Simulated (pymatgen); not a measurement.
# X-ray and neutron powder patterns of Sr₃LiRuO₆

Sr₃LiRuO₆ (space group R3̄c, No. 167); a = 9.629 Å and c = 11.096 Å. The two patterns below are simulations from the same structure, for Cu Kα radiation (1.5418 Å) and neutrons of 1 Å (without magnetic scattering). The axis Q = 4π sin θ/λ doesn’t depend on the wavelength, so lines of the same planes stand at the same place.

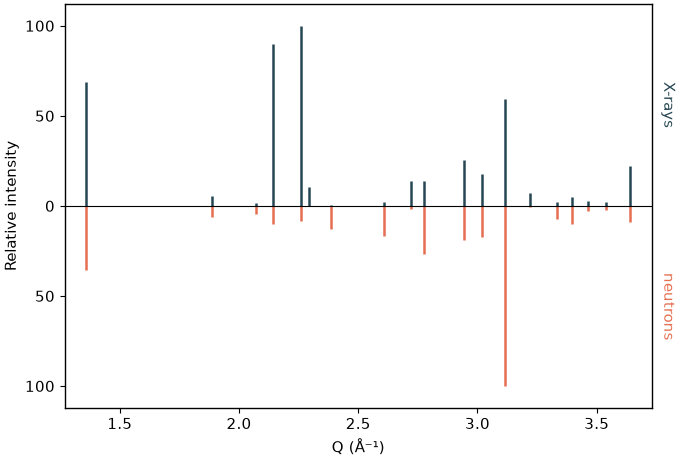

In the range that both cover, (300) (d = 2.780 Å) is the strongest line with X-rays and (223) (d = 2.018 Å) with neutrons. (223) goes from 59 % with X-rays to 100 % with neutrons. (300) goes from 100 % with X-rays to 8 % with neutrons. X-rays scatter from electrons, so Ru with 44 of them outweighs Li with 3, and the atoms' scattering falls off towards high Q. Neutrons scatter from nuclei, without such a fall-off, and with scattering lengths that have nothing to do with the number of electrons: 7.0 fm for Ru, 7.0 fm for Sr, 5.8 fm for O and −1.9 fm for Li. The negative sign of Li means a phase opposite to that of the other nuclei. Both patterns are scaled to their strongest line in the range shown; lines under about 0.5 % are missing.

Wall times of the underlying runs (pymatgen, Sr3LiRuO6), all on 1 thread of Arm Neoverse N1, shared host:

| run | wall time |
| --- | --- |
| X-ray powder pattern | 3.1 s |
| neutron powder pattern | 3 s |
